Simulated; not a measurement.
# Phonon dispersion of SrMn₂As₂

SrMn₂As₂ (space group P3̄m1, No. 164); a = 4.113 Å and c = 7.177 Å. The phonons were computed with PBEsol by density-functional perturbation theory on 3 × 3 × 2 wavevectors (a plane-wave cutoff of 420 eV and 12 × 12 × 6 k-points), at the computed lattice constants. The density of states is smoothed a little.

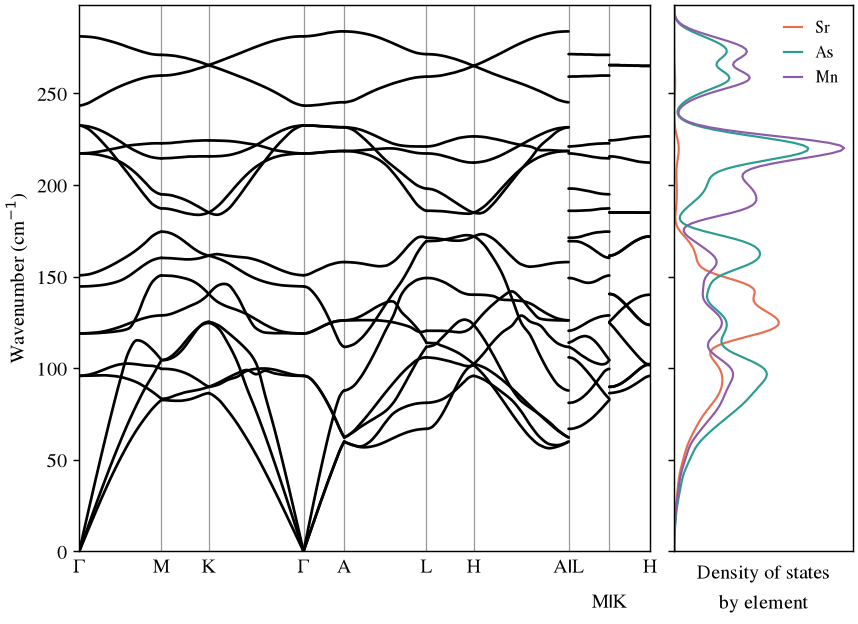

**How many atoms does the primitive cell hold, judging by the number of branches?** Five: there are 15 branches, three for each atom.

**Which of the acoustic branches coincide along a line from Γ?** Along Γ–A, for example, the two lowest branches coincide: they are the transverse acoustic pair, which reaches 59.9 cm⁻¹ at A.

**What do the slopes of the acoustic branches at Γ tell?** Next to Γ, towards M, the slopes of the three acoustic branches are 2.3, 2.7 and 4.2 km/s; these are the speeds of sound in that direction.

**What is the highest frequency on the path, in cm⁻¹ and in meV?** 284 cm⁻¹, which is 35.2 meV.

The run is spin-polarised and antiferromagnetic; other magnetic orders weren't compared here.

Run time: 42 s on 1 × NVIDIA GB200 (shared by up to 2 runs) with 16 threads of Arm Neoverse V2, shared host (DFPT phonons, PBEsol, spin-polarised, SrMn2As2, 5 atoms, k-mesh 12×12×6, cutoff 420 eV, q-mesh 3×3×2).
